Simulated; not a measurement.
# K2RbCoF6 (Fm-3m): G0W0 under other settings

A base run on K2RbCoF6 (Fm-3m), then changed inputs.

Method: G0W0 on PBE, plane waves, PAW; PAW set soft_1.

In doubt: one-shot GW on d or f shells is unsure, so the values of those runs are not to be relied on.

### 1. Starting point

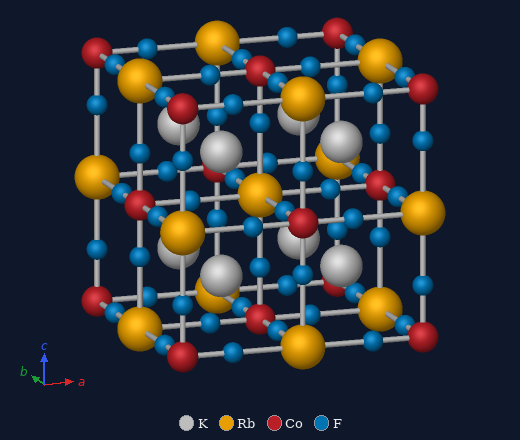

The cell as given, slightly off an axis (potassium light grey, rubidium orange, cobalt red, fluorine blue). This picture shows the conventional cell, with its axes. Some periodic images of atoms are drawn too.

The cell and positions are those that the Materials Project relaxed with its own functionals (PBE, PBE+U or r2SCAN), kept fixed.

### 2. The base run: 2×2×2 mesh, 457 empty bands, screening to 108 eV, PAW set soft_1 files

Now the one-shot GW correction: screening in the RPA, then the self-energy of the levels asked for. This step takes PAW set soft_1 files.

input.yaml reads:

```yaml
crystal:
  lattice:
    - [0.0, 4.4773684629, 4.4773684629]
    - [4.4773684629, 0.0, 4.4773684629]
    - [4.4773684629, 4.4773684629, 0.0]
  atoms:
    - { symbol: K, position: [0.75, 0.75, 0.75] }
    - { symbol: K, position: [0.25, 0.25, 0.25] }
    - { symbol: Rb, position: [0.5, 0.5, 0.5] }
    - { symbol: Co, position: [0.0, 0.0, 0.0] }
    - { symbol: F, position: [0.791258, 0.208742, 0.208742] }
    - { symbol: F, position: [0.208742, 0.208742, 0.791258] }
    - { symbol: F, position: [0.208742, 0.791258, 0.791258] }
    - { symbol: F, position: [0.208742, 0.791258, 0.208742] }
    - { symbol: F, position: [0.791258, 0.208742, 0.791258] }
    - { symbol: F, position: [0.791258, 0.791258, 0.208742] }
kpoints:
  mp_grid: { grid: [2, 2, 2] }
hamiltonian:
  xc: pbe
  pseudopotentials: { kind: paw, paw: { folder: soft_1 } }
scf:
  occupations: { method: fixed }
gw:
  n_empty_bands: 457
  ecut_chi: 108
  qp_bands: [v3, c3]
  qp_kpoints: band_edges
  screening: { model: contour_deformation }
```

The run is started by

```console
dft run input.yaml --threads 2 --pin off --max-ram 92160MiB --backend cuda --events-out ev --progress --plain --runs-dir out --devices 1 --max-vram 13GiB
```

Numbers of over 12 decimals in the logs are rounded to 6 here.

What it wrote:

```text
GPUs: using 1 of 1 available (devices: 1).
Engine: dft, x86_64-unknown-linux-gnu
Pseudopotentials: kind: paw
Pseudopotential: K, paw, valence charge 9, recommended cutoff 420 eV (normal), soft_1/K.paw
Pseudopotential: Rb, paw, valence charge 9, recommended cutoff 420 eV (normal), soft_1/Rb.paw
Pseudopotential: Co, paw, valence charge 17, recommended cutoff 420 eV (normal), soft_1/Co.paw
Pseudopotential: F, paw, valence charge 7, recommended cutoff 420 eV (normal), soft_1/F.paw
Functional definition: PBE
  parameter kappa = 0.804
  parameter beta = 0.066725
  exchange = pbe_x(kappa = kappa, mu = beta*pi^2/3)
  correlation = pbe_c(beta = beta)
device memory: the entry about to start is reckoned to put 2.6 GiB on a device that reports 62.5 GiB free (of which the cap on the GPU budget leaves the run 13.0 GiB)
GPU FFT provider: cuFFT
GPU libraries: cuBLAS 13.8.2, cuFFT 12.4.0, cuSOLVER 12.3.4
Crystal: 10 atoms, lattice volume = 179.514 Å³
Basis set: ecut = 420 eV, 3479 PW (Γ)
Bands: 53, of which v1, the nominal top of the filled ones, is band 43 counted from 1 (42 counted from 0)
Symmetry: 48 space group operations
Space group: Fm-3m (ITA 225), of the structure as read, at distance tolerance 5.6e-5 Å
k-points: 3 of 8
Non-local potential: K, projectors of the file, l = 0: 3, l = 1: 2, l = 2: 2
Non-local potential: Rb, projectors of the file, l = 0: 3, l = 1: 2, l = 2: 2
Non-local potential: Co, projectors of the file, l = 0: 3, l = 1: 2, l = 2: 3, l = 3: 1
Non-local potential: F, projectors of the file, l = 0: 2, l = 1: 2, l = 2: 1
PAW form: soft (Blöchl's): semilocal exchange-correlation on the pseudo side does not see the compensation charge
PAW one-centre angular grid: K, 110 points (default); XC on 64 Gauss nodes
PAW one-centre angular grid: Rb, 110 points (default); XC on 64 Gauss nodes
PAW one-centre angular grid: Co, 590 points (default); XC on 64 Gauss nodes
PAW one-centre angular grid: F, 110 points (default); XC on 64 Gauss nodes
Initial density: superposition of atomic densities (chi_scale 0.1, normalization cell, long waves kept (reshape's long-wave potential 0.03 eV rms))
Initial wavefunctions: pseudopotential atomic-orbital guess
GPU buffer pool allocated for 91125 grid points (all kernels)
GPU transforms: local potential and band sums: pruned to the plane-wave sphere, on 45×45×45
Functional: x = pbe(κ = 0.804, μ = 0.219515), c = pbe(β = 0.066725)
SCF iter   1: F=—  HF=-16349.572209 eV  |F-HF|=—  |Δ(HF+E_count)|=         —  Δρ=3.23e-1  dr2=1.49e2  ethr=3.10e-3  ⟨swp⟩=4.0  Hψ=520  notcnv=0  defer=22
preconditioner: auto → Resta (q_TF=auto, 2.413 Å⁻¹)  ε∞=4.2  [insulator: Δε(μ)=0.021 eV  Ē_g=13.176 eV  n_scr=50 (ndim 8)  ℏωp=23.5 eV  f_vac=0.031  ε∞_Penn≈4.2]
[...]
E_local      = -11191.032128  (includes V_loc(G=0)·N_el)
  E_nonlocal   = 1167.884410
  E_hartree    = 4562.619978
  E_xc         = -950.101768
  E_vxc        = -1172.184480  (∫ρ·V_xc dr)
  E_paw        = -6982.522163  (= ΣΔE_a)
  E_vpaw       = -1080.667634  (= ΣTr[D̂ρ^β])
  E_aug_tail   = 0.004105  (compensation charges beyond the density's cutoff)
  E_ewald      = -5097.733704
  E_smearing   = -0.000000  (= −TS)
  E_closure    = 0.000000  (closes the sum)
  Σ components = -16326.817388   (vs F -16326.817388, Δ=0.00e0)
--- Band table (eV) ---
  k-point 0: bands = [... 39 lower, 1.3343, 3.7889, 3.7889, 3.7889, 5.5000, 5.5000, 7.4958, 10.4743, ... 6 higher]
  k-point 1: bands = [... 39 lower, 1.2689, 3.8220, 3.8415, 3.8415, 5.6531, 5.6531, 9.2916, 9.5115, ... 6 higher]
  k-point 2: bands = [... 39 lower, 1.3262, 3.7612, 3.8753, 3.8753, 5.4413, 5.5086, 9.5673, 10.1020, ... 6 higher]
--- G₀W₀: contour deformation, 7 samples at zero and on the imaginary axis and 2 off it, 8 q-points, 457 empty bands' worth ---
  eigenvalues of the whole cell's RPA ε∞ on this k-mesh (on a slab, of 1 + 4πα/V) = 2.1865, 2.1865, 2.1865; static W/v taken at q = 0 is 0.457346
  bands read: the sum over 500 bands ends inside a degenerate multiplet in 2 slots, whose members it reads at an even weight; the widest, k=0: bands 500 to 502 (counted from 1) at 1/3 each
  gw.qp_kpoints: band_edges: 3 of 3 stored k-points solved, in 1 pass; an edge of the gap read off the rows below is read off those points alone
  `?` marks the rows in doubt; gw_qp.tsv's column doubts and the gw_qp event give each row's grounds
    ik  band        ε_KS         Σx   Σc(E_QP)       V_xc       Z   E_QP_lin       E_QP  E_QP is
     0    41      3.7889   -41.8966     8.0927   -32.7000  0.7042     2.6376     2.6850  root
     0    42      3.7889   -41.8966     8.0927   -32.7000  0.7042     2.6376     2.6850  root
     0    43      3.7889   -41.8966     8.0927   -32.7000  0.7042     2.6376     2.6850  root
     0    44      5.5000   -23.7460    -6.0681   -32.3793  0.7275     8.1943     8.0651  root ?
     0    45      5.5000   -23.7460    -6.0681   -32.3793  0.7275     8.1943     8.0651  root ?
     0    46      7.4958    -4.6329    -3.1440    -8.6768  0.8720     8.4030     8.3957  root
     1    41      3.8220   -42.0231     8.0954   -32.8235  0.7049     2.6727     2.7179  root
     1    42      3.8415   -42.1306     8.1067   -32.9174  0.7052     2.6908     2.7351  root
     1    43      3.8415   -42.1306     8.1067   -32.9174  0.7052     2.6908     2.7351  root
     1    44      5.6531   -24.1946    -5.9816   -32.7318  0.7250     8.3403     8.2086  root ?
     1    45      5.6531   -24.1946    -5.9816   -32.7318  0.7250     8.3403     8.2086  root ?
     1    46      9.2916    -6.0596    -3.0447   -10.1971  0.8574    10.3978    10.3844  root
     2    41      3.7612   -41.7606     8.0863   -32.5764  0.7035     2.6145     2.6633  root
     2    42      3.8753   -42.2564     8.1085   -33.0412  0.7058     2.7262     2.7686  root
     2    43      3.8753   -42.2564     8.1085   -33.0412  0.7058     2.7262     2.7686  root
     2    44      5.4413   -23.3399    -6.0592   -31.9380  0.7303     8.1043     7.9802  root ?
     2    45      5.5086   -23.8277    -6.0779   -32.4750  0.7270     8.2082     8.0780  root ?
     2    46      9.5673    -5.9655    -3.0144   -10.1705  0.8589    10.7736    10.7579  root
[key lines of the parts left out:]
SCF converged after 13 iterations
Free energy (F): -16326.817388 eV
Fermi energy:    3.875347 eV
```

Run time: 11 s. Hardware: 1 × NVIDIA H100 80GB HBM3 (shared by 6 runs) with 2 threads of AMD EPYC 7R13 (Zen 3), shared host; peak memory 1.3 GiB.

Numbers from this step:

```
bands summed                                 : 500
RPA ε∞ on this mesh (eigenvalues)            : 2.187, 2.187, 2.187
plane waves in the screening matrix          : 459
q-points in the mesh                         : 8
G0W0 gap on the mesh                         : 5.212 eV
k of the valence top                         : 0, -0.5, -0.5
k of the conduction bottom                   : 0, -0.5, -0.5
starting gap on the mesh                     : 1.566 eV
Z at the valence top                         : 0.7058
Z at the conduction bottom                   : 0.7303
least direct G0W0 gap on the computed points : 5.212 eV
```

The gap on the mesh goes from 1.57 eV to 5.21 eV, a correction of +3.65 eV. The program marks an edge row as in doubt. Between the two edge states, bare exchange in place of the xc potential would open the gap by 17.81 eV, and correlation takes back 14.17 eV.

### 3. Variant: low screening cutoff

input.yaml, as its differences from that of step 2:

```diff
@@ -24,4 +24,4 @@
 gw:
-  n_empty_bands: 457
-  ecut_chi: 108
+  n_empty_bands: 535
+  ecut_chi: 55
   qp_bands: [v3, c3]
```

What it wrote:

```text
GPUs: using 1 of 1 available (devices: 1).
[...]
GPU FFT provider: cuFFT
GPU libraries: cuBLAS 13.8.2, cuFFT 12.4.0, cuSOLVER 12.3.4
Crystal: 10 atoms, lattice volume = 179.514 Å³
Basis set: ecut = 420 eV, 3479 PW (Γ)
Bands: 53, of which v1, the nominal top of the filled ones, is band 43 counted from 1 (42 counted from 0)
Symmetry: 48 space group operations
[...]
k-points: 3 of 8
[...]
GPU buffer pool allocated for 91125 grid points (all kernels)
[...]
SCF iter   1: F=—  HF=-16349.572209 eV  |F-HF|=—  |Δ(HF+E_count)|=         —  Δρ=3.23e-1  dr2=1.49e2  ethr=3.10e-3  ⟨swp⟩=4.0  Hψ=520  notcnv=0  defer=22
[...]
SCF iter  13: F=-16326.817388 eV  HF=-16326.817388 eV  |F-HF|=2.74e-8  |Δ(HF+E_count)|=   7.30e-8  Δρ=5.50e-6  dr2=4.33e-8  ethr=1.16e-10  ⟨swp⟩=10.0  Hψ=758  notcnv=0
SCF 1 converged in 13 iterations: F = -16326.817388 eV  dr2 = 4.33e-8
[...]
NSCF: frozen V_eff on 3 k-points
[...]
G₀W₀ screening: q 1/3
[... further progress lines ...]
[...]
SCF converged after 13 iterations
Free energy (F): -16326.817388 eV
[...]
Internal energy: -16326.817388 eV  (E = F + TS)
E sigma→0 (E₀):  -16326.817388 eV
Fermi energy:    3.875347 eV
[...]
--- Band table (eV) ---
  k-point 0: bands = [... 39 lower, 1.3343, 3.7889, 3.7889, 3.7889, 5.5000, 5.5000, 7.4958, 10.4743, ... 6 higher]
  k-point 1: bands = [... 39 lower, 1.2689, 3.8220, 3.8415, 3.8415, 5.6531, 5.6531, 9.2916, 9.5115, ... 6 higher]
  k-point 2: bands = [... 39 lower, 1.3262, 3.7612, 3.8753, 3.8753, 5.4413, 5.5086, 9.5673, 10.1020, ... 6 higher]
[...]
0    41      3.7889   -41.8966     7.5918   -32.7000  0.7217     2.1196     2.1840  root
     0    42      3.7889   -41.8966     7.5918   -32.7000  0.7217     2.1196     2.1840  root
     0    43      3.7889   -41.8966     7.5918   -32.7000  0.7217     2.1196     2.1840  root
     0    44      5.5000   -23.7460    -5.7131   -32.3793  0.7393     8.6070     8.4201  root ?
     0    45      5.5000   -23.7460    -5.7131   -32.3793  0.7393     8.6070     8.4201  root ?
     0    46      7.4958    -4.6329    -3.2725    -8.6768  0.8728     8.2726     8.2672  root
     1    41      3.8220   -42.0231     7.5985   -32.8235  0.7221     2.1526     2.2210  root
     1    42      3.8415   -42.1306     7.6129   -32.9174  0.7224     2.1697     2.2413  root
     1    43      3.8415   -42.1306     7.6129   -32.9174  0.7224     2.1697     2.2413  root
     1    44      5.6531   -24.1946    -5.6367   -32.7318  0.7367     8.7420     8.5536  root ?
     1    45      5.6531   -24.1946    -5.6367   -32.7318  0.7367     8.7420     8.5536  root ?
     1    46      9.2916    -6.0596    -3.1620   -10.1971  0.8592    10.2777    10.2671  root
     2    41      3.7612   -41.7606     7.5810   -32.5764  0.7211     2.0967     2.1580  root
     2    42      3.8753   -42.2564     7.6209   -33.0412  0.7229     2.2032     2.2811  root
     2    43      3.8753   -42.2564     7.6209   -33.0412  0.7229     2.2032     2.2811  root
     2    44      5.4413   -23.3399    -5.7049   -31.9380  0.7419     8.5145     8.3345  root ?
     2    45      5.5086   -23.8277    -5.7222   -32.4750  0.7387     8.6220     8.4338  root ?
     2    46      9.5673    -5.9655    -3.1283   -10.1705  0.8607    10.6568    10.6440  root
```

The job ended after 14 s (1 × NVIDIA H100 80GB HBM3 (shared by 6 runs) with 2 threads; peak memory 1.2 GiB).

Against the base:

```
              setting  base  variant
          empty bands   457      535
screening cutoff (eV)   108       55
```

```
                                    quantity  variant   base
                    starting gap on the mesh    1.566  1.566
                        G0W0 gap on the mesh    5.986  5.212
least direct G0W0 gap on the computed points    6.053  5.212
                        Z at the valence top    0.723  0.706
                  Z at the conduction bottom    0.873  0.730
```

### 4. Variant: no symmetry

input.yaml, as its differences from that of step 3:

```diff
@@ -16,2 +16,3 @@
     - { symbol: F, position: [0.791258, 0.791258, 0.208742] }
+  symmetry: { detect: false }
 kpoints:
@@ -24,4 +25,4 @@
 gw:
-  n_empty_bands: 535
-  ecut_chi: 55
+  n_empty_bands: 189
+  ecut_chi: 60
   qp_bands: [v3, c3]
```

What it wrote:

```text
GPUs: using 1 of 1 available (devices: 1).
[...]
GPU FFT provider: cuFFT
GPU libraries: cuBLAS 13.8.2, cuFFT 12.4.0, cuSOLVER 12.3.4
Crystal: 10 atoms, lattice volume = 179.514 Å³
Basis set: ecut = 420 eV, 3479 PW (Γ)
Bands: 53, of which v1, the nominal top of the filled ones, is band 43 counted from 1 (42 counted from 0)
Symmetry: 1 space group operations
k-points: 8
[...]
GPU buffer pool allocated for 91125 grid points (all kernels)
[...]
SCF iter   1: F=—  HF=-16349.572245 eV  |F-HF|=—  |Δ(HF+E_count)|=         —  Δρ=3.23e-1  dr2=1.49e2  ethr=3.10e-3  ⟨swp⟩=4.0  Hψ=1402  notcnv=0  defer=63
[...]
SCF iter  14: F=-16326.817388 eV  HF=-16326.817388 eV  |F-HF|=8.22e-9  |Δ(HF+E_count)|=   2.47e-8  Δρ=6.10e-6  dr2=5.53e-8  ethr=1.16e-10  ⟨swp⟩=12.0  Hψ=1938  notcnv=0
SCF 1 converged in 14 iterations: F = -16326.817388 eV  dr2 = 5.53e-8
[...]
G₀W₀ screening: q 1/8
[... further progress lines ...]
[...]
SCF converged after 14 iterations
Free energy (F): -16326.817388 eV
[...]
Internal energy: -16326.817388 eV  (E = F + TS)
E sigma→0 (E₀):  -16326.817388 eV
Fermi energy:    3.875468 eV
[...]
--- Band table (eV; the first three rows and the last of 8) ---
  k-point 0: bands = [... 39 lower, 1.3343, 3.7890, 3.7890, 3.7890, 5.5001, 5.5001, 7.4958, 10.4743, ... 6 higher]
  k-point 1: bands = [... 39 lower, 1.2689, 3.8222, 3.8416, 3.8417, 5.6532, 5.6532, 9.2916, 9.5115, ... 6 higher]
[...]
0    45      5.5001   -23.7459    -5.6555   -32.3793  0.7357     8.6737     8.4780  root ?
     0    46      7.4958    -4.6329    -3.1126    -8.6768  0.8730     8.4352     8.4271  root
     1    41      3.8222   -42.0231     7.7676   -32.8235  0.7183     2.3218     2.3902  root
     1    42      3.8417   -42.1306     7.7766   -32.9174  0.7186     2.3391     2.4051  root
     1    43      3.8417   -42.1306     7.7766   -32.9174  0.7186     2.3391     2.4051  root
     1    44      5.6532   -24.1944    -5.5772   -32.7318  0.7331     8.8106     8.6134  root ?
     1    45      5.6532   -24.1944    -5.5772   -32.7318  0.7331     8.8106     8.6134  root ?
     1    46      9.2916    -6.0596    -2.9979   -10.1971  0.8592    10.4461    10.4312  root
[...]
2    44      5.6532   -24.1944    -5.5772   -32.7318  0.7331     8.8106     8.6134  root ?
     2    45      5.6532   -24.1944    -5.5772   -32.7318  0.7331     8.8106     8.6134  root ?
[...]
3    44      5.4414   -23.3397    -5.6468   -31.9380  0.7384     8.5819     8.3930  root ?
     3    45      5.5087   -23.8275    -5.6647   -32.4750  0.7351     8.6885     8.4915  root ?
[...]
6    44      5.4414   -23.3397    -5.6467   -31.9380  0.7384     8.5819     8.3930  root ?
     6    45      5.5087   -23.8275    -5.6648   -32.4751  0.7351     8.6885     8.4915  root ?
[...]
7    41      3.8222   -42.0231     7.7676   -32.8235  0.7183     2.3218     2.3902  root
     7    42      3.8416   -42.1306     7.7766   -32.9174  0.7186     2.3391     2.4051  root
     7    43      3.8416   -42.1306     7.7766   -32.9174  0.7186     2.3391     2.4051  root
     7    44      5.6532   -24.1944    -5.5772   -32.7318  0.7331     8.8106     8.6134  root ?
     7    45      5.6532   -24.1944    -5.5772   -32.7318  0.7331     8.8106     8.6134  root ?
     7    46      9.2916    -6.0596    -2.9979   -10.1971  0.8592    10.4461    10.4312  root
```

Run time: 8.8 s. Hardware: 1 × NVIDIA H100 80GB HBM3 (shared by 6 runs) with 2 threads; peak memory 1.2 GiB.

The G0W0 gap on the mesh is 5.957 eV.

Against the base:

```
              setting  base  variant
          empty bands   457      189
screening cutoff (eV)   108       60
   symmetry detection     -    false
```

```
                                    quantity  variant   base
                    starting gap on the mesh    1.566  1.566
                        G0W0 gap on the mesh    5.957  5.212
least direct G0W0 gap on the computed points    5.957  5.212
                        Z at the valence top    0.719  0.706
                  Z at the conduction bottom    0.738  0.730
```

### 5. Summary of results

```yaml
base: 5.21 eV, 11 s
low_screening_cutoff: 5.99 eV, 14 s
no_symmetry: 5.96 eV, 8.8 s
```

Low screening cutoff: the gap moves by +0.77 eV; such settings are too crude to quote. The variant differs from the base in empty bands and screening cutoff together, so the change can't be laid to one of them. No symmetry: the gap moves by +0.75 eV. The variant differs from the base in empty bands, screening cutoff and symmetry detection together, so the change can't be laid to one of them. Symmetry itself changes the cost, not the physics. All runs here use a coarse mesh and modest cutoffs; they test settings and are not final values. The 2×2×2 mesh is coarse for this cell (its supercell is 13 Å along the shortest edge). The RPA ε∞ on it, from the PBE start, is 2.19; such meshes misread the long-range screening, most where the gap is narrow. The runs have no spin polarisation. For a closed low-spin shell that is the natural state; where a d or f shell is open it is a constraint, and the gap is then not the crystal's own. With d states at the gap, one-shot GW leans hard on its start. The many-body steps are scalar-relativistic: spin-orbit coupling is not in them. The program marks a band-edge row as in doubt, so the gap is less sure than its digits.

[Paths, hosts, dates, memory and timing lines, banners, echoed tables and standing remarks are left out of the program output.]

[Logs are printed without paths, hosts, clocks, repeated set-up lines and the standing remarks that a program may print on its own settings, such as how far it seeks lower states.]

[Runs of the session that timed out or met a known fault of the program may be left out.]

[Cells called generated may have been cut or substituted from an entry of the Crystallography Open Database or the Materials Project.]

[Hosts, paths, dates, database ids (printed as entryN), source tags and the programs' standing remarks are cut or masked in the printed files.]
